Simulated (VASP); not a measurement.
# How strain moves the gap of NiO, part 2 of 4

How do the gap and the pressure of NiO answer to a change of volume or shape? All runs use r2SCAN. Left out of this account: 1 further run (self-consistent run: a reference on another mesh). The start is a cell from a database of measured crystal structures.

VASP 6.6.1; r2SCAN, spin-polarised from a ferromagnetic start (one magnetic atom a cell); plane waves and PAW (Ni, O).

Still holding for the runs below: The cell holds one magnetic atom, so no antiferromagnetic order fits into it. Experiment finds antiferromagnetic order in this phase (below 523 K, arxiv:1210.6675), so this ferromagnetic run describes another state. The valence top and the conduction bottom belong to opposite spins.

So far, least gap on mesh and path (eV): step 2 (bands, cell as listed) 0.699.

## Step 3: Bands, volume times 1.04

The cell is expanded evenly, with fractional positions held.

INCAR reads:

```
SYSTEM = NiO
PREC = Accurate
ENCUT = 520
EDIFF = 1E-06
NELM = 100
ISMEAR = -1
SIGMA = 0.05
LREAL = .FALSE.
ALGO = Normal
METAGGA = R2SCAN
LASPH = .TRUE.
NBANDS = 22
ISPIN = 2
MAGMOM = 1 0
LMAXMIX = 4
LORBIT = 11
LWAVE = .FALSE.
LCHARG = .FALSE.
KPAR = 2
```

POSCAR reads:

```
NiO
1.0
    0.0000000000      2.1133508634      2.1133508634
    2.1133508634      0.0000000000      2.1133508634
    2.1133508634      2.1133508634      0.0000000000
Ni O
1 1
Direct
    0.0000000000      0.0000000000      0.0000000000
    0.5000000000      0.5000000000      0.5000000000
```

KPOINTS reads:

```
Automatic mesh
0
Gamma
10 10 10
0 0 0
```

KPOINTS_OPT reads:

```
Line mode
16
Line-mode
Reciprocal
  0.00000000   0.00000000   0.00000000 GAMMA
  0.50000000   0.00000000   0.50000000 X

  0.50000000   0.00000000   0.50000000 X
  0.50000000   0.25000000   0.75000000 W

  0.50000000   0.25000000   0.75000000 W
  0.37500000   0.37500000   0.75000000 K

  0.37500000   0.37500000   0.75000000 K
  0.00000000   0.00000000   0.00000000 GAMMA

  0.00000000   0.00000000   0.00000000 GAMMA
  0.50000000   0.50000000   0.50000000 L

  0.50000000   0.50000000   0.50000000 L
  0.62500000   0.25000000   0.62500000 U

  0.62500000   0.25000000   0.62500000 U
  0.50000000   0.25000000   0.75000000 W

  0.50000000   0.25000000   0.75000000 W
  0.50000000   0.50000000   0.50000000 L

  0.50000000   0.50000000   0.50000000 L
  0.37500000   0.37500000   0.75000000 K

  0.62500000   0.25000000   0.62500000 U
  0.50000000   0.00000000   0.50000000 X
```

Potentials, in the order of the species: Ni and O (PBE family, release 64).

On the command line:

```console
> mpirun -np 2 vasp_std
```

The program printed:

```text
[banner, memory and clock lines left out]
running    2 mpi-ranks, on    1 nodes
 distrk:  each k-point on    1 cores,    2 groups
 distr:  one band on    1 cores,    1 groups

 POSCAR found type information on POSCAR NiO
 POSCAR found :  2 types and       2 ions
 [... a notice as in an earlier step ...]

 LDA part: xc-table for (None), standard interpolation
 POSCAR, INCAR and KPOINTS ok, starting setup
 FFT: planning ... GRIDC
 FFT: planning ... GRID_SOFT
 FFT: planning ... GRID
 WAVECAR not read
 entering main loop
       N       E                     dE             d eps       ncg     rms          rms(c)
DAV:   1     0.789856079343E+02    0.78986E+02   -0.67492E+03  4446   0.907E+02
DAV:   2    -0.192198492052E+02   -0.98205E+02   -0.86067E+02  4384   0.228E+02
DAV:   3    -0.249307787908E+02   -0.57109E+01   -0.54064E+01  4946   0.522E+01
DAV:   4    -0.249837732280E+02   -0.52994E-01   -0.52919E-01  4598   0.497E+00
DAV:   5    -0.249846380409E+02   -0.86481E-03   -0.86475E-03  5276   0.590E-01    0.151E+01
DAV:   6    -0.206756202326E+02    0.43090E+01   -0.12787E+01  5382   0.589E+01    0.185E+01
DAV:   7    -0.198438920377E+02    0.83173E+00   -0.31378E+00  5158   0.381E+01    0.844E+00
DAV:   8    -0.200570279165E+02   -0.21314E+00   -0.40277E-01  5290   0.979E+00    0.466E+00
DAV:   9    -0.200970486427E+02   -0.40021E-01   -0.13277E-01  6232   0.658E+00    0.155E+00
DAV:  10    -0.201034149915E+02   -0.63663E-02   -0.29334E-02  5646   0.249E+00    0.688E-01
DAV:  11    -0.201029638942E+02    0.45110E-03   -0.76045E-03  4852   0.101E+00    0.180E-01
DAV:  12    -0.201028126815E+02    0.15121E-03   -0.58222E-04  4970   0.252E-01    0.502E-02
DAV:  13    -0.201028051769E+02    0.75046E-05   -0.43816E-05  5168   0.679E-02    0.224E-02
DAV:  14    -0.201028036250E+02    0.15519E-05   -0.12294E-05  5316   0.929E-02    0.174E-02
DAV:  15    -0.201028116520E+02   -0.80270E-05   -0.18964E-06  4672   0.279E-02    0.558E-03
DAV:  16    -0.201028109115E+02    0.74049E-06   -0.91155E-07  3274   0.121E-02
   1 F= -.20102811E+02 E0= -.20102810E+02  d E =-.239295E-05  mag=     2.0001
 Start KPOINTS_OPT (optional k-point list driver)
k-point batch [1-47\160]
       N       E                     dE             ncg
DAV:   1     0.639942997984E+04   -0.24380E+05     4416
DAV:   2     0.170510509068E+04   -0.46943E+04     4316
DAV:   3     0.142699245619E+04   -0.27811E+03     5074
DAV:   4     0.142461662307E+04   -0.23758E+01     4898
DAV:   5     0.142459083281E+04   -0.25790E-01     5336
DAV:   6     0.142459006578E+04   -0.76702E-03     5288
DAV:   7     0.142459004241E+04   -0.23376E-04     4990
DAV:   8     0.142459004163E+04   -0.78129E-06     3606
[...]
k-point batch [142-160\160]
       N       E                     dE             ncg
DAV:   1     0.225002451490E+05   -0.12519E+05     1802
DAV:   2     0.206412728376E+05   -0.18590E+04     1684
DAV:   3     0.205396141336E+05   -0.10166E+03     2158
DAV:   4     0.205388087068E+05   -0.80543E+00     2040
DAV:   5     0.205388005400E+05   -0.81668E-02     2272
DAV:   6     0.205388003140E+05   -0.22603E-03     2220
DAV:   7     0.205388003065E+05   -0.74932E-05     1992
DAV:   8     0.205388003061E+05   -0.31087E-06     1606
```

Wall time 71 s (2 MPI ranks of Intel Xeon 6975P-C (Granite Rapids), shared host); peak memory 0.36 GiB.

OUTCAR, selected parts (step 3):

```text
  LATTYP: Found a face centered cubic cell.
 ALAT       =     4.2267017268

The static configuration has the point symmetry O_h .

 Found     47 irreducible k-points:

   ENCUT  =  520.0 eV  38.22 Ry    6.18 a.u.   5.56  5.56  5.56*2*pi/ulx,y,z

   NELECT =      16.0000    total number of electrons

 E-fermi :   7.3910

 spin component 1
 k-point     1 :       0.0000    0.0000    0.0000
  band No.  band energies     occupation
    ...
      5       3.9684      1.00000
      6       3.9684      1.00000
      7       4.3592      1.00000
      8       4.3592      1.00000
      9       4.3592      1.00000
     10       8.9956      0.00000
     11      25.6857      0.00000
     12      26.4094      0.00000
     13      26.4094      0.00000
     14      26.4094      0.00000
    ...

 k-point     2 :       0.1000    0.0000    0.0000
  band No.  band energies     occupation
    ...
      5       3.9511      1.00000
      6       3.9512      1.00000
      7       4.4626      1.00000
      8       4.8732      1.00000
      9       4.8732      1.00000
     10       9.6965      0.00000
     11      23.3815      0.00000
     12      26.0405      0.00000
     13      26.0406      0.00000
     14      27.5542      0.00000
    ...

 k-point     3 :       0.2000    0.0000    0.0000
  band No.  band energies     occupation
    ...
      5       4.0850      1.00000
      6       4.0851      1.00000
      7       4.6229      1.00000
      8       5.6432      1.00000
      9       5.6433      1.00000
     10      11.0952      0.00000
     11      20.8593      0.00000
     12      24.6847      0.00000
     13      24.6851      0.00000
     14      27.8395      0.00000
    ...

 k-point     4 :       0.3000    0.0000    0.0000
  band No.  band energies     occupation
    ...
      5       4.2802      1.00000
      6       4.2803      1.00000
      7       4.8476      1.00000
      8       6.3196      1.00000
      9       6.3197      1.00000
     10      12.3920      0.00000
     11      18.9097      0.00000
     12      23.1394      0.00000
     13      23.1398      0.00000
     14      28.0714      0.00000
    ...

  Total       -0.6509250     -0.6509250     -0.6509250      0.0000000      0.0000000     -0.0000000
  in kB      -55.2454761    -55.2454761    -55.2454761      0.0000000      0.0000000     -0.0000000
  external PRESSURE =     -55.2454761 kB  Pullay stress =       0.0000000 kB

  energy-cutoff  :      520.00
  volume of cell :       18.88
      direct lattice vectors                 reciprocal lattice vectors
     0.000000000  2.113350863  2.113350863    -0.236591097  0.236591097  0.236591097
     2.113350863  0.000000000  2.113350863     0.236591097 -0.236591097  0.236591097
     2.113350863  2.113350863  0.000000000     0.236591097  0.236591097 -0.236591097

 POSITION                                       TOTAL-FORCE (eV/Angst)
 -----------------------------------------------------------------------------------
      0.00000      0.00000      0.00000         0.000000      0.000000      0.000000
      2.11335      2.11335      2.11335        -0.000000     -0.000000     -0.000000
 -----------------------------------------------------------------------------------
    total drift:                                0.000000     -0.000000     -0.000000

  FREE ENERGIE OF THE ION-ELECTRON SYSTEM (eV)
  ---------------------------------------------------
  free  energy   TOTEN  =       -20.1028109115 eV

  energy  without entropy=      -20.1028085186  energy(sigma->0) =      -20.10280972

 total charge
# of ion       s       p       d       tot
------------------------------------------
    1        0.325   0.392   8.149   8.865
    2        1.555   3.475   0.000   5.030
--------------------------------------------------
tot          1.880   3.866   8.149  13.895

 magnetization (x)
# of ion       s       p       d       tot
------------------------------------------
    1        0.011   0.011   1.674   1.696
    2        0.027   0.246   0.000   0.273
--------------------------------------------------
tot          0.038   0.257   1.674   1.969

[... 4 parts as in an earlier step ...]

[... 10 further parts left out ...]
```

This step gave:

| Item | Value |
| --- | --- |
| SCF cycles | 16 |
| free energy (TOTEN) | -20.10 eV |
| Fermi energy | 7.391 eV |
| pressure | -5.525 GPa |
| moment of the cell, from the last line of the log | 2.000 μB |
| least gap on mesh and path | 0.8275 eV |
| least direct gap on mesh and path | 1.935 eV |

Spin up. The electronic bands at the labelled points (eV, zero at the valence-band top; v1 is the highest filled band, c1 the lowest empty one):

```csv
point,v4,v3,v2,v1,c1
Γ,-2.98,-2.59,-2.59,-2.59,2.05
X,-3.61,-3.10,-2.12,-2.12,6.64
W,-2.20,-2.20,-2.12,-1.70,9.01
K,-2.30,-2.23,-1.94,-1.54,8.32
Γ,-2.98,-2.59,-2.59,-2.59,2.05
L,-2.44,-1.78,0.00,0.00,6.33
U,-2.30,-2.23,-1.94,-1.54,8.32
W,-2.20,-2.20,-2.12,-1.70,9.01
L,-2.44,-1.78,0.00,0.00,6.33
K,-2.30,-2.23,-1.94,-1.54,8.32
jump to U,-2.30,-2.23,-1.94,-1.54,8.32
X,-3.61,-3.10,-2.12,-2.12,6.64
```

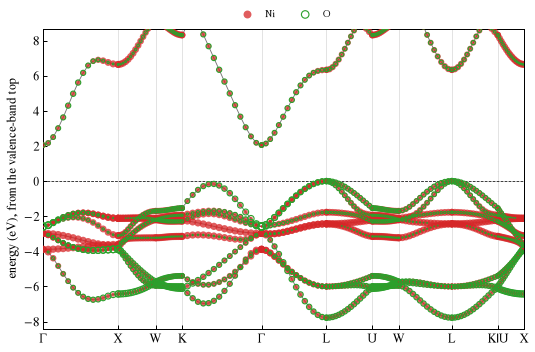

Electronic bands along the path; dots are coloured as in the legend, and their area grows with the weight.

Spin down. The electronic bands at the labelled points (eV, zero at the valence-band top; v1 is the highest filled band, c1 the lowest empty one):

```csv
point,v4,v3,v2,v1,c1,c2,c3
Γ,-2.09,-1.91,-1.91,-1.91,0.83,0.83,2.60
X,-3.29,-2.90,-1.15,-1.15,1.27,1.75,7.28
W,-4.50,-1.30,-1.30,-1.15,1.64,2.31,9.81
K,-3.72,-1.75,-1.27,-0.99,1.86,2.33,8.95
Γ,-2.09,-1.91,-1.91,-1.91,0.83,0.83,2.60
L,-4.12,-1.19,-1.19,-0.84,3.46,3.46,6.63
U,-3.72,-1.75,-1.27,-0.99,1.86,2.33,8.95
W,-4.50,-1.30,-1.30,-1.15,1.64,2.31,9.81
L,-4.12,-1.19,-1.19,-0.84,3.46,3.46,6.63
K,-3.72,-1.75,-1.27,-0.99,1.86,2.33,8.95
jump to U,-3.72,-1.75,-1.27,-0.99,1.86,2.33,8.95
X,-3.29,-2.90,-1.15,-1.15,1.27,1.75,7.28
```

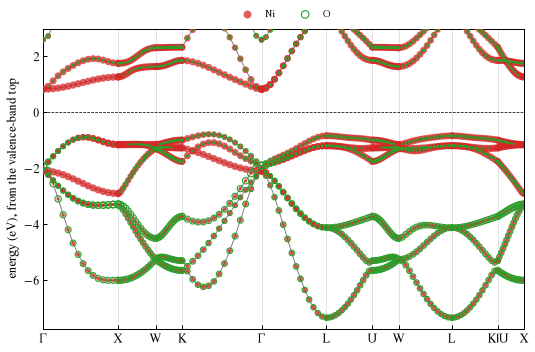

Electronic bands along the path; dots are coloured as in the legend, and their area grows with the weight.

The gap is 0.83 eV, between states of opposite spin. That is +0.13 eV from the cell as listed. The pressure is -5.52 GPa.

## Step 4: Bands, volume times 1.08

The cell is expanded evenly, with fractional positions held.

INCAR is that of step 3.

POSCAR reads:

```
NiO
1.0
    0.0000000000      2.1401049804      2.1401049804
    2.1401049804      0.0000000000      2.1401049804
    2.1401049804      2.1401049804      0.0000000000
Ni O
1 1
Direct
    0.0000000000      0.0000000000      0.0000000000
    0.5000000000      0.5000000000      0.5000000000
```

KPOINTS is that of step 3.

KPOINTS_OPT is that of step 3.

On the command line:

```console
> mpirun -np 2 vasp_std
```

The program printed:

```text
[... set-up lines as in an earlier step ...]
 entering main loop
       N       E                     dE             d eps       ncg     rms          rms(c)
DAV:   1     0.810857715469E+02    0.81086E+02   -0.67521E+03  4384   0.911E+02
DAV:   2    -0.188557607850E+02   -0.99942E+02   -0.86564E+02  4450   0.225E+02
DAV:   3    -0.249746731118E+02   -0.61189E+01   -0.58136E+01  4826   0.534E+01
DAV:   4    -0.250326550200E+02   -0.57982E-01   -0.57904E-01  4748   0.519E+00
DAV:   5    -0.250336022246E+02   -0.94720E-03   -0.94714E-03  5170   0.618E-01    0.153E+01
DAV:   6    -0.207536372444E+02    0.42800E+01   -0.14461E+01  5420   0.603E+01    0.196E+01
DAV:   7    -0.197942814618E+02    0.95936E+00   -0.38060E+00  5176   0.404E+01    0.808E+00
DAV:   8    -0.200196199644E+02   -0.22534E+00   -0.40205E-01  5212   0.986E+00    0.440E+00
DAV:   9    -0.200652917564E+02   -0.45672E-01   -0.15094E-01  6210   0.718E+00    0.144E+00
DAV:  10    -0.200637654590E+02    0.15263E-02   -0.28296E-02  5672   0.224E+00    0.720E-01
DAV:  11    -0.200635859881E+02    0.17947E-03   -0.90839E-03  4848   0.120E+00    0.210E-01
DAV:  12    -0.200633070505E+02    0.27894E-03   -0.77638E-04  4950   0.341E-01    0.568E-02
DAV:  13    -0.200632966813E+02    0.10369E-04   -0.10012E-04  4980   0.858E-02    0.286E-02
DAV:  14    -0.200632913641E+02    0.53172E-05   -0.16059E-05  5286   0.139E-01    0.280E-02
DAV:  15    -0.200633009449E+02   -0.95808E-05   -0.35334E-06  5102   0.350E-02    0.112E-02
DAV:  16    -0.200633020998E+02   -0.11549E-05   -0.13491E-06  3676   0.284E-02    0.390E-03
DAV:  17    -0.200633032916E+02   -0.11918E-05   -0.41840E-07  2734   0.114E-02    0.760E-04
DAV:  18    -0.200633031671E+02    0.12442E-06   -0.29766E-07  2404   0.466E-03
   1 F= -.20063303E+02 E0= -.20063303E+02  d E =-.939704E-06  mag=     2.0000
 Start KPOINTS_OPT (optional k-point list driver)
k-point batch [1-47\160]
       N       E                     dE             ncg
DAV:   1     0.614289124433E+04   -0.24241E+05     4338
DAV:   2     0.140971339997E+04   -0.47332E+04     4276
DAV:   3     0.113039004976E+04   -0.27932E+03     5130
DAV:   4     0.112806783075E+04   -0.23222E+01     4894
DAV:   5     0.112804066710E+04   -0.27164E-01     5374
DAV:   6     0.112803989534E+04   -0.77176E-03     5222
DAV:   7     0.112803986941E+04   -0.25931E-04     5174
DAV:   8     0.112803986864E+04   -0.76757E-06     3574
[...]
k-point batch [142-160\160]
       N       E                     dE             ncg
DAV:   1     0.225321104468E+05   -0.12435E+05     1782
DAV:   2     0.206232849199E+05   -0.19088E+04     1688
DAV:   3     0.205148437317E+05   -0.10844E+03     2174
DAV:   4     0.205139330236E+05   -0.91071E+00     2000
DAV:   5     0.205139223555E+05   -0.10668E-01     2264
DAV:   6     0.205139220594E+05   -0.29607E-03     2196
DAV:   7     0.205139220504E+05   -0.90366E-05     2158
DAV:   8     0.205139220501E+05   -0.22824E-06     1472
```

The job ended after 75 s (2 MPI ranks; peak memory 0.37 GiB; 2.2 min of CPU time).

OUTCAR, selected parts (step 4):

```text
  LATTYP: Found a face centered cubic cell.
 ALAT       =     4.2802099608

The static configuration has the point symmetry O_h .

 Found     47 irreducible k-points:

   ENCUT  =  520.0 eV  38.22 Ry    6.18 a.u.   5.63  5.63  5.63*2*pi/ulx,y,z

   NELECT =      16.0000    total number of electrons

 E-fermi :   6.8594

 spin component 1
 k-point     1 :       0.0000    0.0000    0.0000
  band No.  band energies     occupation
    ...
      5       3.5045      1.00000
      6       3.5045      1.00000
      7       3.9913      1.00000
      8       3.9913      1.00000
      9       3.9914      1.00000
     10       8.2704      0.00000
     11      25.0080      0.00000
     12      25.6026      0.00000
     13      25.6026      0.00000
     14      25.6026      0.00000
    ...

 k-point     2 :       0.1000    0.0000    0.0000
  band No.  band energies     occupation
    ...
      5       3.4893      1.00000
      6       3.4894      1.00000
      7       4.0059      1.00000
      8       4.4380      1.00000
      9       4.4381      1.00000
     10       8.9732      0.00000
     11      22.6514      0.00000
     12      25.1983      0.00000
     13      25.1985      0.00000
     14      26.6783      0.00000
    ...

 k-point     3 :       0.2000    0.0000    0.0000
  band No.  band energies     occupation
    ...
      5       3.6066      1.00000
      6       3.6067      1.00000
      7       4.1321      1.00000
      8       5.1459      1.00000
      9       5.1460      1.00000
     10      10.3626      0.00000
     11      20.1244      0.00000
     12      23.8240      0.00000
     13      23.8244      0.00000
     14      26.8815      0.00000
    ...

 k-point     4 :       0.3000    0.0000    0.0000
  band No.  band energies     occupation
    ...
      5       3.7847      1.00000
      6       3.7849      1.00000
      7       4.3379      1.00000
      8       5.7755      1.00000
      9       5.7756      1.00000
     10      11.6705      0.00000
     11      18.1465      0.00000
     12      22.3167      0.00000
     13      22.3172      0.00000
     14      27.0826      0.00000
    ...

  Total       -1.4791675     -1.4791675     -1.4791675     -0.0000000      0.0000000     -0.0000000
  in kB     -120.8906520   -120.8906520   -120.8906520     -0.0000000      0.0000000     -0.0000000
  external PRESSURE =    -120.8906520 kB  Pullay stress =       0.0000000 kB

  energy-cutoff  :      520.00
  volume of cell :       19.60
      direct lattice vectors                 reciprocal lattice vectors
     0.000000000  2.140104980  2.140104980    -0.233633399  0.233633399  0.233633399
     2.140104980  0.000000000  2.140104980     0.233633399 -0.233633399  0.233633399
     2.140104980  2.140104980  0.000000000     0.233633399  0.233633399 -0.233633399

 POSITION                                       TOTAL-FORCE (eV/Angst)
 -----------------------------------------------------------------------------------
      0.00000      0.00000      0.00000        -0.000000      0.000000      0.000000
      2.14010      2.14010      2.14010         0.000000      0.000000     -0.000000
 -----------------------------------------------------------------------------------
    total drift:                                0.000000     -0.000000     -0.000000

  FREE ENERGIE OF THE ION-ELECTRON SYSTEM (eV)
  ---------------------------------------------------
  free  energy   TOTEN  =       -20.0633031671 eV

  energy  without entropy=      -20.0633022274  energy(sigma->0) =      -20.06330270

 total charge
# of ion       s       p       d       tot
------------------------------------------
    1        0.313   0.364   8.126   8.803
    2        1.555   3.454   0.000   5.009
--------------------------------------------------
tot          1.868   3.818   8.126  13.812

 magnetization (x)
# of ion       s       p       d       tot
------------------------------------------
    1        0.010   0.010   1.679   1.699
    2        0.026   0.244   0.000   0.270
--------------------------------------------------
tot          0.036   0.254   1.679   1.969

[... 4 parts as in an earlier step ...]

[... 10 further parts left out ...]
```

This step gave:

| Item | Value |
| --- | --- |
| SCF cycles | 18 |
| free energy (TOTEN) | -20.06 eV |
| Fermi energy | 6.859 eV |
| pressure | -12.09 GPa |
| moment of the cell, from the last line of the log | 2 μB |
| least gap on mesh and path | 0.9366 eV |
| least direct gap on mesh and path | 1.954 eV |

Spin up. Electronic bands along the path, in eV, zero at the valence-band top; v1 is the highest filled band, c1 the lowest empty one:

```csv
point,v4,v3,v2,v1,c1
Γ,-2.86,-2.37,-2.37,-2.37,1.91
X,-3.51,-3.09,-2.06,-2.06,6.47
W,-2.11,-2.11,-2.06,-1.65,8.75
K,-2.22,-2.16,-1.88,-1.47,8.10
Γ,-2.86,-2.37,-2.37,-2.37,1.91
L,-2.36,-1.72,0.00,0.00,6.31
U,-2.22,-2.16,-1.88,-1.47,8.10
W,-2.11,-2.11,-2.06,-1.65,8.75
L,-2.36,-1.72,0.00,0.00,6.31
K,-2.22,-2.16,-1.88,-1.47,8.10
jump to U,-2.22,-2.16,-1.88,-1.47,8.10
X,-3.51,-3.09,-2.06,-2.06,6.47
```

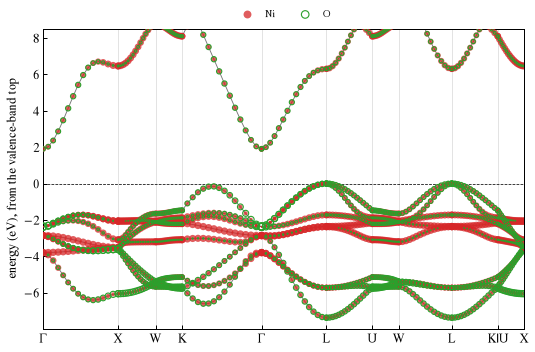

Electronic bands along the path; dots are coloured as in the legend, and their area grows with the weight.

Spin down. Electronic bands along the path, in eV, zero at the valence-band top; v1 is the highest filled band, c1 the lowest empty one:

```csv
point,v4,v3,v2,v1,c1,c2,c3
Γ,-1.97,-1.71,-1.71,-1.71,0.94,0.94,2.45
X,-3.03,-2.71,-1.10,-1.10,1.35,1.76,7.10
W,-4.19,-1.21,-1.21,-1.10,1.67,2.33,9.55
K,-3.43,-1.63,-1.20,-0.94,1.88,2.35,8.74
Γ,-1.97,-1.71,-1.71,-1.71,0.94,0.94,2.45
L,-3.82,-1.12,-1.12,-0.79,3.42,3.42,6.60
U,-3.43,-1.63,-1.20,-0.94,1.88,2.35,8.74
W,-4.19,-1.21,-1.21,-1.10,1.67,2.33,9.55
L,-3.82,-1.12,-1.12,-0.79,3.42,3.42,6.60
K,-3.43,-1.63,-1.20,-0.94,1.88,2.35,8.74
jump to U,-3.43,-1.63,-1.20,-0.94,1.88,2.35,8.74
X,-3.03,-2.71,-1.10,-1.10,1.35,1.76,7.10
```

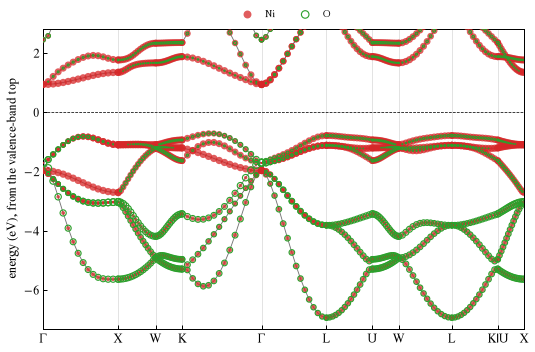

Electronic bands along the path; dots are coloured as in the legend, and their area grows with the weight.

The gap is 0.94 eV, between states of opposite spin. That is +0.24 eV from the cell as listed. The pressure is -12.09 GPa.

(Part 2 of 4 ends here.)

[Lines on the potential files, build, host, timing and source positions are cut from VASP's logs without a mark.]

[Logs are printed without paths, hosts, clocks, repeated set-up lines and the standing remarks that a program may print on its own settings, such as how far it seeks lower states.]

[Hosts, paths, dates, database ids (printed as entryN), source tags and the programs' standing remarks are cut or masked in the printed files.]

[A measured line is paired with the nearest computed mode of its activity, which favours agreement.]

[In band tables of VASP the shares of atoms and orbitals are scaled to a sum of 1 inside the atoms' spheres.]
